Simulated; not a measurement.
# Geometry relaxation of Cu4GeBi2Si3 (part 1 of 2)

The run: geometry relaxation of Cu4GeBi2Si3 (P4mm, 10 atoms in the cell). Method and program: DFT r2SCAN, scalar-relativistic, plane waves, PAW, no spin polarisation.

The structure derives from a Materials Project entry. It belongs to a series of runs on one base structure; here: Eu -> Bi on all its sites, cell and atoms relaxed. Figures and captions count atoms from 1; the log counts them from 0 in places.

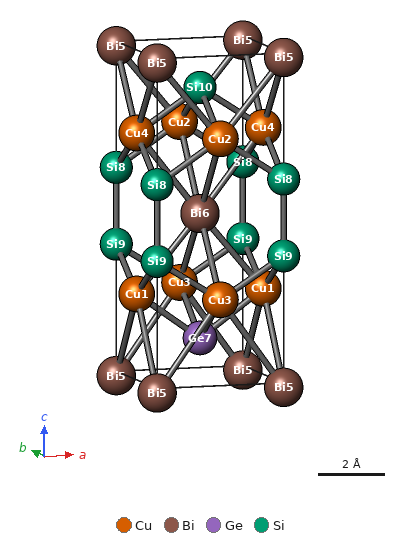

**Figure 1.** The structure as given in the input (ball-and-stick view of the cell of the calculation, seen slightly off an axis; atoms are numbered from 1 in the order of the input). An atom can appear more than once, as a periodic image.

Summary:

| quantity | value |
| --- | --- |
| outcome | converged |
| space group (tolerance 0.01 Å) | P4mm (99) |
| electrons treated | 132 |
| free energy | −57564.5206 eV |
| Fermi energy | 13.078 eV |
| gap on the k-point mesh | none (metallic) |
| pressure | −0.02 GPa |
| final volume | 170.89 Å³ |
| largest force (length of the vector) at the end | 0.008 eV/Å |
| final cell | a = 4.068 Å, b = 4.068 Å, c = 10.327 Å, α = 90.00°, β = 90.00°, γ = 90.00° |
| hardware | 8 threads of Intel Xeon @ 2.50GHz (Skylake/Cascade Lake), 32 GiB of memory available, shared host |
| wall time | 1.9 min (CPU time 14 min) |
| peak memory | 1.7 GiB |

Spin–orbit coupling is left out, which matters for Bi.

Input:
```yaml
crystal:
  lattice:
    - [4.0820860323, 0.0, 0.0]
    - [0.0, 4.0820860323, 0.0]
    - [0.0, 0.0, 10.2222111815]
  atoms:
    - { symbol: Cu, position: [0.0, 0.5, 0.2604651617] }
    - { symbol: Cu, position: [0.5, 0.0, 0.7483424537] }
    - { symbol: Cu, position: [0.5, 0.0, 0.2604651617] }
    - { symbol: Cu, position: [0.0, 0.5, 0.7483424537] }
    - { symbol: Bi, position: [0.0, 0.0, 0.9865930687] }
    - { symbol: Bi, position: [0.5, 0.5, 0.4959002074] }
    - { symbol: Ge, position: [0.5, 0.5, 0.1186136942] }
    - { symbol: Si, position: [0.0, 0.0, 0.6180248494] }
    - { symbol: Si, position: [0.0, 0.0, 0.3852005812] }
    - { symbol: Si, position: [0.5, 0.5, 0.8780543684] }
basis:
  ecutwfc: 500
kpoints:
  mp_grid: { grid: [8, 8, 4] }
hamiltonian:
  xc: r2scan
scf:
  occupations: { method: gaussian, width: 0.05 }
output:
  forces: true
  stress: true
  eigenvalues: true
relax:
  adjacent_minimum: "off"
  f_tol: 0.01
  max_steps: 50
  cell: { stress_tol: 0.1 }
```

Launched with:
```bash
dft run input.yaml --threads 8 --pin off --max-ram 14336MiB --backend cpu --events-out ev --progress --plain --runs-dir out
```

Output:
```
Engine: dft, x86_64-unknown-linux-gnu
Pseudopotentials: kind: paw
Pseudopotential: Cu, paw, valence charge 19, recommended cutoff 500 eV (meta_gga), Cu.paw
Pseudopotential: Bi, paw, valence charge 15, recommended cutoff 500 eV (meta_gga), Bi.paw
Pseudopotential: Ge, paw, valence charge 14, recommended cutoff 500 eV (meta_gga), Ge.paw
Pseudopotential: Si, paw, valence charge 4, recommended cutoff 500 eV (meta_gga), Si.paw
Functional definition: r2SCAN
  parameter k0 = 0.174
  parameter k1 = 0.065
  parameter a1 = 4.9479
  exchange = r2scan_x(k0 = k0, k1 = k1, a1 = a1)
  correlation = r2scan_c
Crystal: 10 atoms, lattice volume = 170.337 Å³
Basis set: ecut = 500 eV, 4325 PW (Γ), exchange–correlation on 120×120×300 points (64 copies of the dense FFT grid, shifted against one another)
Bands: 80, of which v1, the nominal top of the filled ones, is band 66 counted from 1 (65 counted from 0)
Symmetry: 8 space group operations
Space group: P4mm (ITA 99), of the structure as read, at distance tolerance 5.5e-5 Å
k-points: 45 of 256 (time reversal used)
Non-local potential: Cu, projectors of the file, l = 0: 3, l = 1: 2, l = 2: 3, l = 3: 1
Non-local potential: Bi, projectors of the file, l = 0: 2, l = 1: 2, l = 2: 2, l = 3: 2
Non-local potential: Ge, projectors of the file, l = 0: 2, l = 1: 2, l = 2: 3, l = 3: 1
Non-local potential: Si, projectors of the file, l = 0: 2, l = 1: 2, l = 2: 2
PAW form: soft (Blöchl's): semilocal exchange-correlation on the pseudo side does not see the compensation charge
PAW frozen core: Cu, regenerated for the run's functional (the file was generated under x = pbe(κ = 0.804, μ = 0.2195149727645171), c = pbe(β = 0.06672455060314922))
PAW frozen core: Bi, regenerated for the run's functional (the file was generated under x = pbe(κ = 0.804, μ = 0.2195149727645171), c = pbe(β = 0.06672455060314922))
PAW frozen core: Ge, regenerated for the run's functional (the file was generated under x = pbe(κ = 0.804, μ = 0.2195149727645171), c = pbe(β = 0.06672455060314922))
PAW frozen core: Si, regenerated for the run's functional (the file was generated under x = pbe(κ = 0.804, μ = 0.2195149727645171), c = pbe(β = 0.06672455060314922))
PAW one-centre angular grid: Cu, 590 points (default); XC on 160 Gauss nodes
PAW one-centre angular grid: Bi, 590 points (default); XC on 160 Gauss nodes
PAW one-centre angular grid: Ge, 590 points (default); XC on 160 Gauss nodes
PAW one-centre angular grid: Si, 302 points (default); XC on 160 Gauss nodes
Initial density: superposition of atomic densities (neutral atoms: chi_scale 0, normalization atom), corrected by the library's trained network
Initial wavefunctions: pseudopotential atomic-orbital guess
Functional: x = r2scan, c = r2scan; τ floored in thin density (d = 2e-4 eV/Å³)
SCF iter   1: F=—  HF=-57564.572230 eV  |F-HF|=—  |Δ(HF+E_count)|=         —  Δρ=2.68e-2  dr2=9.03e-1  dr2_τ=2.03e-2  ethr=1.77e-3  ⟨swp⟩=6.0  Hψ=13410  notcnv=0  defer=38
preconditioner: auto → Kerker (q_TF=auto, 2.615 Å⁻¹)  [metal: Δε(μ)=0.018 eV  Ē_g=14.328 eV  σ=0.050 eV  W_gap=0.20  n_scr=56 (ndim 8)  ℏωp=28.5 eV  f_vac=0.000  D(μ)=2.48/eV (n_scr^D=8)]
SCF iter   2: F=—  HF=-57564.616506 eV  |F-HF|=—  |Δ(HF+E_count)|=   4.43e-2  Δρ=1.80e-2  dr2=2.88e-1  dr2_τ=5.17e-3  ethr=6.84e-4  ⟨swp⟩=2.1  Hψ=5688  notcnv=0  defer=321
SCF iter   3: F=—  HF=-57564.522676 eV  |F-HF|=—  |Δ(HF+E_count)|=   9.38e-2  Δρ=6.23e-3  dr2=7.71e-2  dr2_τ=2.42e-4  ethr=2.18e-4  ⟨swp⟩=2.1  Hψ=6387  notcnv=0  defer=321
SCF iter   4: F=—  HF=-57564.511837 eV  |F-HF|=—  |Δ(HF+E_count)|=   1.08e-2  Δρ=1.38e-3  dr2=4.61e-3  dr2_τ=2.73e-5  ethr=5.84e-5  ⟨swp⟩=1.9  Hψ=4377  notcnv=0  defer=319
SCF iter   5: F=—  HF=-57564.513248 eV  |F-HF|=—  |Δ(HF+E_count)|=   1.41e-3  Δρ=1.21e-3  dr2=2.13e-3  dr2_τ=1.04e-5  ethr=3.49e-6  ⟨swp⟩=2.0  Hψ=5541  notcnv=0  defer=319
SCF iter   6: F=—  HF=-57564.514025 eV  |F-HF|=—  |Δ(HF+E_count)|=   7.77e-4  Δρ=1.68e-3  dr2=3.99e-3  dr2_τ=1.61e-5  ethr=1.61e-6  ⟨swp⟩=2.0  Hψ=6248  notcnv=0  defer=319
SCF iter   7: F=—  HF=-57564.513405 eV  |F-HF|=—  |Δ(HF+E_count)|=   6.20e-4  Δρ=3.14e-4  dr2=1.76e-4  dr2_τ=8.75e-7  ethr=1.61e-6  ⟨swp⟩=2.0  Hψ=4522  notcnv=0  defer=319
SCF iter   8: F=—  HF=-57564.513538 eV  |F-HF|=—  |Δ(HF+E_count)|=   1.33e-4  Δρ=1.29e-4  dr2=2.01e-5  dr2_τ=3.34e-7  ethr=1.34e-7  ⟨swp⟩=2.0  Hψ=4860  notcnv=0  defer=319
SCF iter   9: F=—  HF=-57564.513398 eV  |F-HF|=—  |Δ(HF+E_count)|=   1.41e-4  Δρ=3.50e-5  dr2=3.41e-6  dr2_τ=1.82e-8  ethr=1.52e-8  ⟨swp⟩=2.0  Hψ=6198  notcnv=0  defer=319
SCF iter  10: F=—  HF=-57564.513399 eV  |F-HF|=—  |Δ(HF+E_count)|=   1.38e-6  Δρ=6.61e-6  dr2=1.45e-7  dr2_τ=1.09e-9  ethr=2.59e-9  ⟨swp⟩=2.0  Hψ=5535  notcnv=0  defer=319
SCF iter  11: F=-57564.513399 eV  HF=-57564.513399 eV  |F-HF|=1.76e-8  |Δ(HF+E_count)|=   1.18e-8  Δρ=3.37e-6  dr2=2.63e-8  dr2_τ=1.44e-10  ethr=7.58e-11  ⟨swp⟩=10.1  Hψ=16040  notcnv=0
SCF 1 converged in 11 iterations: F = -57564.513399 eV  dr2 = 2.63e-8
  greatest PAW one-centre occupation: 1.000 electrons in one spin orbital (limit 2), on the Cu atom at site 2 (counted from 0), in its partial waves of l = 0
relax step   1: F+E_penalty+E_count = -57564.51339927 eV  Δ(F+E_penalty+E_count) = +0.000e0 eV  max|allowed force component| = 4.890e-2 eV/Å  Δτ_max = 0.0000 Å  P = +0.324 GPa  Ω = 170.337 Å³  (11 SCF iters, dr2 threshold 1.00e-7 eV, accepted)
Crystal: 10 atoms, lattice volume = 170.472 Å³
Basis set: ecut = 500 eV, 4333 PW (Γ), exchange–correlation on 120×120×300 points (64 copies of the dense FFT grid, shifted against one another)
Initial density: handed on by an earlier stage of this run
Initial wavefunctions: those handed on with the density
iter 1 solved again at ethr=1.44e-6 eV; its pass at ethr=3.10e-3 eV (dr2=1.90e-3 eV) is discarded
SCF iter   1: F=—  HF=-57564.510203 eV  |F-HF|=—  |Δ(HF+E_count)|=         —  Δρ=1.12e-3  dr2=1.95e-3  dr2_τ=7.16e-3  ethr=1.44e-6  ⟨swp⟩=2.7  Hψ=16583  notcnv=0
preconditioner: auto → Kerker (q_TF=auto, 2.614 Å⁻¹)  [metal: Δε(μ)=0.019 eV  Ē_g=14.168 eV  σ=0.050 eV  W_gap=0.21  n_scr=56 (ndim 8)  ℏωp=28.4 eV  f_vac=0.000  D(μ)=2.67/eV (n_scr^D=16)]
SCF iter   2: F=—  HF=-57564.520130 eV  |F-HF|=—  |Δ(HF+E_count)|=   9.93e-3  Δρ=7.56e-4  dr2=8.53e-4  dr2_τ=1.02e-5  ethr=1.44e-6  ⟨swp⟩=2.0  Hψ=6586  notcnv=0
SCF iter   3: F=—  HF=-57564.519871 eV  |F-HF|=—  |Δ(HF+E_count)|=   2.59e-4  Δρ=4.69e-4  dr2=4.93e-4  dr2_τ=2.50e-6  ethr=6.46e-7  ⟨swp⟩=2.0  Hψ=4814  notcnv=0
SCF iter   4: F=—  HF=-57564.519856 eV  |F-HF|=—  |Δ(HF+E_count)|=   1.51e-5  Δρ=1.74e-4  dr2=9.20e-5  dr2_τ=1.24e-6  ethr=3.73e-7  ⟨swp⟩=2.2  Hψ=4897  notcnv=0
SCF iter   5: F=—  HF=-57564.519859 eV  |F-HF|=—  |Δ(HF+E_count)|=   2.66e-6  Δρ=1.35e-4  dr2=4.92e-5  dr2_τ=1.53e-7  ethr=6.97e-8  ⟨swp⟩=2.0  Hψ=4925  notcnv=0
SCF iter   6: F=—  HF=-57564.519855 eV  |F-HF|=—  |Δ(HF+E_count)|=   3.17e-6  Δρ=6.76e-5  dr2=1.04e-5  dr2_τ=4.53e-8  ethr=3.73e-8  ⟨swp⟩=2.0  Hψ=4334  notcnv=0
SCF iter   7: F=—  HF=-57564.519855 eV  |F-HF|=—  |Δ(HF+E_count)|=   5.06e-7  Δρ=1.70e-5  dr2=1.57e-6  dr2_τ=6.62e-9  ethr=7.86e-9  ⟨swp⟩=2.0  Hψ=4695  notcnv=0
SCF iter   8: F=-57564.519855 eV  HF=-57564.519855 eV  |F-HF|=2.72e-7  |Δ(HF+E_count)|=   1.69e-7  Δρ=1.33e-5  dr2=3.90e-7  dr2_τ=1.73e-9  ethr=7.58e-10  ⟨swp⟩=6.0  Hψ=13903  notcnv=0
SCF 2 converged in 8 iterations: F = -57564.519855 eV  dr2 = 3.90e-7
relax step   2: F+E_penalty+E_count = -57564.51985474 eV  Δ(F+E_penalty+E_count) = -6.455e-3 eV  max|allowed force component| = 2.143e-2 eV/Å  Δτ_max = 0.0068 Å  P = +0.233 GPa  Ω = 170.472 Å³  energy of the carried Pulay correction = -4.509e-5 eV  (8 SCF iters, dr2 threshold 1.00e-6 eV, accepted)
Crystal: 10 atoms, lattice volume = 170.991 Å³
Basis set: ecut = 500 eV, 4365 PW (Γ), exchange–correlation on 120×120×300 points (64 copies of the dense FFT grid, shifted against one another)
iter 1 solved again at ethr=1.31e-6 eV; its pass at ethr=3.10e-3 eV (dr2=1.72e-3 eV) is discarded
SCF iter   1: F=—  HF=-57564.515923 eV  |F-HF|=—  |Δ(HF+E_count)|=         —  Δρ=1.09e-3  dr2=1.42e-3  dr2_τ=4.55e-3  ethr=1.31e-6  ⟨swp⟩=2.1  Hψ=14531  notcnv=0
preconditioner: auto → Kerker (q_TF=auto, 2.613 Å⁻¹)  [metal: Δε(μ)=0.040 eV  Ē_g=14.151 eV  σ=0.050 eV  W_gap=0.40  n_scr=56 (ndim 8)  ℏωp=28.4 eV  f_vac=0.000  D(μ)=2.34/eV (n_scr^D=8)]
SCF iter   2: F=—  HF=-57564.520661 eV  |F-HF|=—  |Δ(HF+E_count)|=   4.74e-3  Δρ=8.89e-4  dr2=7.92e-4  dr2_τ=9.41e-6  ethr=1.07e-6  ⟨swp⟩=2.0  Hψ=6574  notcnv=0
SCF iter   3: F=—  HF=-57564.520475 eV  |F-HF|=—  |Δ(HF+E_count)|=   1.86e-4  Δρ=2.50e-4  dr2=1.51e-4  dr2_τ=1.02e-6  ethr=6.00e-7  ⟨swp⟩=2.0  Hψ=4815  notcnv=0
SCF iter   4: F=—  HF=-57564.520322 eV  |F-HF|=—  |Δ(HF+E_count)|=   1.53e-4  Δρ=1.07e-4  dr2=3.19e-5  dr2_τ=5.28e-7  ethr=1.14e-7  ⟨swp⟩=2.4  Hψ=6152  notcnv=0
SCF iter   5: F=—  HF=-57564.520325 eV  |F-HF|=—  |Δ(HF+E_count)|=   2.58e-6  Δρ=7.96e-5  dr2=1.06e-5  dr2_τ=3.99e-8  ethr=2.42e-8  ⟨swp⟩=2.0  Hψ=4849  notcnv=0
SCF iter   6: F=—  HF=-57564.520325 eV  |F-HF|=—  |Δ(HF+E_count)|=   1.19e-7  Δρ=6.48e-5  dr2=6.52e-6  dr2_τ=2.83e-8  ethr=8.06e-9  ⟨swp⟩=2.0  Hψ=4825  notcnv=0
SCF iter   7: F=—  HF=-57564.520324 eV  |F-HF|=—  |Δ(HF+E_count)|=   9.45e-7  Δρ=1.83e-5  dr2=6.33e-7  dr2_τ=2.60e-9  ethr=4.94e-9  ⟨swp⟩=2.0  Hψ=4747  notcnv=0
SCF iter   8: F=-57564.520324 eV  HF=-57564.520324 eV  |F-HF|=7.53e-8  |Δ(HF+E_count)|=   7.72e-8  Δρ=9.23e-6  dr2=1.44e-7  dr2_τ=8.64e-10  ethr=2.65e-10  ⟨swp⟩=4.8  Hψ=12290  notcnv=0
SCF 3 converged in 8 iterations: F = -57564.520324 eV  dr2 = 1.44e-7
relax step   3: F+E_penalty+E_count = -57564.52032405 eV  Δ(F+E_penalty+E_count) = -4.693e-4 eV  max|allowed force component| = 1.217e-2 eV/Å  Δτ_max = 0.0057 Å  P = -0.074 GPa  Ω = 170.991 Å³  energy of the carried Pulay correction = -2.179e-4 eV  (8 SCF iters, dr2 threshold 3.50e-7 eV, accepted)
Crystal: 10 atoms, lattice volume = 170.889 Å³
iter 1 solved again at ethr=7.86e-8 eV; its pass at ethr=3.10e-3 eV (dr2=1.04e-4 eV) is discarded
SCF iter   1: F=—  HF=-57564.520045 eV  |F-HF|=—  |Δ(HF+E_count)|=         —  Δρ=1.85e-4  dr2=9.59e-5  dr2_τ=5.17e-4  ethr=7.86e-8  ⟨swp⟩=2.3  Hψ=12324  notcnv=0
preconditioner: auto → Kerker (q_TF=auto, 2.613 Å⁻¹)  [metal: Δε(μ)=0.038 eV  Ē_g=14.148 eV  σ=0.050 eV  W_gap=0.38  n_scr=56 (ndim 8)  ℏωp=28.4 eV  f_vac=0.000  D(μ)=2.33/eV (n_scr^D=8)]
SCF iter   2: F=—  HF=-57564.520579 eV  |F-HF|=—  |Δ(HF+E_count)|=   5.34e-4  Δρ=1.65e-4  dr2=4.91e-5  dr2_τ=2.91e-7  ethr=7.27e-8  ⟨swp⟩=2.0  Hψ=6575  notcnv=0
SCF iter   3: F=—  HF=-57564.520563 eV  |F-HF|=—  |Δ(HF+E_count)|=   1.61e-5  Δρ=5.88e-5  dr2=3.39e-5  dr2_τ=6.40e-8  ethr=3.72e-8  ⟨swp⟩=2.0  Hψ=4646  notcnv=0
SCF iter   4: F=—  HF=-57564.520556 eV  |F-HF|=—  |Δ(HF+E_count)|=   7.36e-6  Δρ=3.19e-5  dr2=7.64e-6  dr2_τ=4.84e-8  ethr=2.57e-8  ⟨swp⟩=1.0  Hψ=3600  notcnv=0
SCF iter   5: F=—  HF=-57564.520424 eV  |F-HF|=—  |Δ(HF+E_count)|=   1.32e-4  Δρ=3.77e-5  dr2=3.69e-6  dr2_τ=1.25e-8  ethr=5.79e-9  ⟨swp⟩=2.0  Hψ=4740  notcnv=0
SCF iter   6: F=—  HF=-57564.520424 eV  |F-HF|=—  |Δ(HF+E_count)|=   3.02e-7  Δρ=1.85e-5  dr2=5.26e-7  dr2_τ=3.25e-9  ethr=2.80e-9  ⟨swp⟩=2.0  Hψ=4624  notcnv=0
SCF iter   7: F=—  HF=-57564.520424 eV  |F-HF|=—  |Δ(HF+E_count)|=   3.75e-8  Δρ=5.96e-6  dr2=1.15e-7  dr2_τ=7.32e-10  ethr=3.98e-10  ⟨swp⟩=2.0  Hψ=5328  notcnv=0
SCF iter   8: F=—  HF=-57564.520424 eV  |F-HF|=—  |Δ(HF+E_count)|=   1.95e-8  Δρ=4.04e-6  dr2=2.71e-8  dr2_τ=1.30e-10  ethr=8.73e-11  ⟨swp⟩=2.4  Hψ=5300  notcnv=0
SCF iter   9: F=-57564.520424 eV  HF=-57564.520424 eV  |F-HF|=1.83e-9  |Δ(HF+E_count)|=   2.34e-9  Δρ=1.31e-6  dr2=3.15e-9  dr2_τ=1.36e-11  ethr=7.01e-12  ⟨swp⟩=4.2  Hψ=11555  notcnv=0
SCF 4 converged in 9 iterations: F = -57564.520424 eV  dr2 = 3.15e-9
relax step   4: F+E_penalty+E_count = -57564.52042378 eV  Δ(F+E_penalty+E_count) = -9.973e-5 eV  max|allowed force component| = 8.064e-3 eV/Å  Δτ_max = 0.0036 Å  P = -0.017 GPa  Ω = 170.889 Å³  energy of the carried Pulay correction = -1.840e-4 eV  (9 SCF iters, dr2 threshold 9.25e-9 eV, accepted)
Basis set: ecut = 500 eV, 4365 PW (Γ), exchange–correlation on 120×120×320 points (64 copies of the dense FFT grid, shifted against one another)
Initial wavefunctions: pseudopotential atomic-orbital guess (no wavefunctions were taken with the density)
iter 1 solved again at ethr=2.14e-7 eV; its pass at ethr=3.10e-3 eV (dr2=2.82e-4 eV) is discarded
SCF iter   1: F=—  HF=-57564.520093 eV  |F-HF|=—  |Δ(HF+E_count)|=         —  Δρ=1.81e-4  dr2=1.09e-6  dr2_τ=3.57e-7  ethr=2.14e-7  ⟨swp⟩=3.6  Hψ=23291  notcnv=0
preconditioner: auto → Kerker (q_TF=auto, 2.613 Å⁻¹)  [metal: Δε(μ)=0.039 eV  Ē_g=14.149 eV  σ=0.050 eV  W_gap=0.39  n_scr=56 (ndim 8)  ℏωp=28.4 eV  f_vac=0.000  D(μ)=2.33/eV (n_scr^D=8)]
SCF iter   2: F=—  HF=-57564.520435 eV  |F-HF|=—  |Δ(HF+E_count)|=   3.41e-4  Δρ=9.21e-5  dr2=3.25e-7  dr2_τ=2.97e-6  ethr=8.23e-10  ⟨swp⟩=2.3  Hψ=5898  notcnv=0
SCF iter   3: F=—  HF=-57564.520613 eV  |F-HF|=—  |Δ(HF+E_count)|=   1.78e-4  Δρ=1.84e-5  dr2=3.34e-7  dr2_τ=6.67e-9  ethr=2.46e-10  ⟨swp⟩=2.0  Hψ=6044  notcnv=0
SCF iter   4: F=—  HF=-57564.520613 eV  |F-HF|=—  |Δ(HF+E_count)|=   1.98e-7  Δρ=2.30e-6  dr2=5.45e-9  dr2_τ=4.78e-10  ethr=2.46e-10  ⟨swp⟩=2.0  Hψ=4783  notcnv=0
SCF iter   5: F=—  HF=-57564.520613 eV  |F-HF|=—  |Δ(HF+E_count)|=   2.09e-8  Δρ=1.46e-6  dr2=1.78e-9  dr2_τ=2.44e-10  ethr=4.13e-12  ⟨swp⟩=2.0  Hψ=5856  notcnv=0
SCF iter   6: F=—  HF=-57564.520613 eV  |F-HF|=—  |Δ(HF+E_count)|=   1.22e-8  Δρ=1.32e-6  dr2=1.94e-9  dr2_τ=8.52e-11  ethr=1.35e-12  ⟨swp⟩=2.0  Hψ=6327  notcnv=0
SCF iter   7: F=—  HF=-57564.520613 eV  |F-HF|=—  |Δ(HF+E_count)|=   2.29e-9  Δρ=7.72e-7  dr2=6.76e-10  dr2_τ=4.53e-11  ethr=1.35e-12  ⟨swp⟩=2.0  Hψ=6332  notcnv=0
SCF iter   8: F=-57564.520613 eV  HF=-57564.520613 eV  |F-HF|=3.13e-10  |Δ(HF+E_count)|=   2.13e-9  Δρ=2.55e-7  dr2=7.68e-11  dr2_τ=6.20e-12  ethr=1.00e-12  ⟨swp⟩=4.2  Hψ=11281  notcnv=0
SCF 5 converged in 8 iterations: F = -57564.520613 eV  dr2 = 7.68e-11
relax step   5: F+E_penalty+E_count = -57564.52061316 eV  Δ(F+E_penalty+E_count) = -1.894e-4 eV  max|allowed force component| = 8.069e-3 eV/Å  Δτ_max = 0.0000 Å  P = -0.016 GPa  Ω = 170.889 Å³  stress off target by 1.90e-2 GPa  SCF on the basis re-selected at this cell (its energy is not comparable with the rows above)  (8 SCF iters)
```

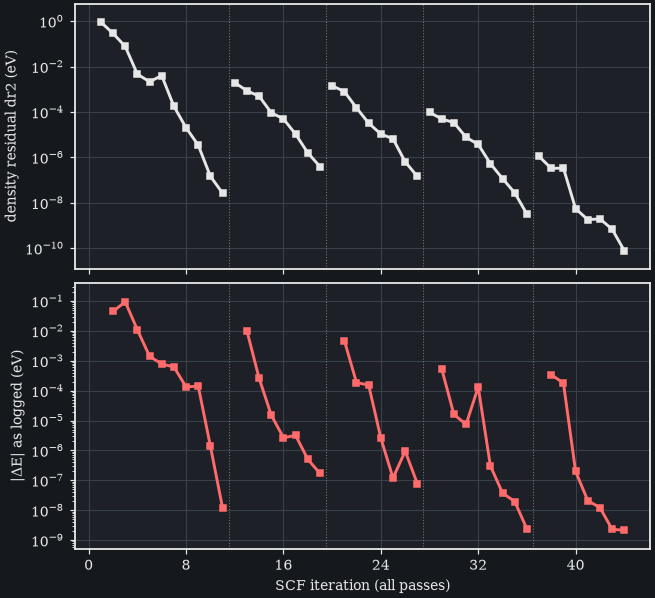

**Figure 2.** Convergence of the self-consistent field: density residual dr2 and size of the energy change against the SCF iteration. The dotted lines part the SCF passes of the relaxation: geometry steps, rejected trials and re-solves on a re-selected basis. The 5 passes take 8 to 11 iterations each, 44 in all.
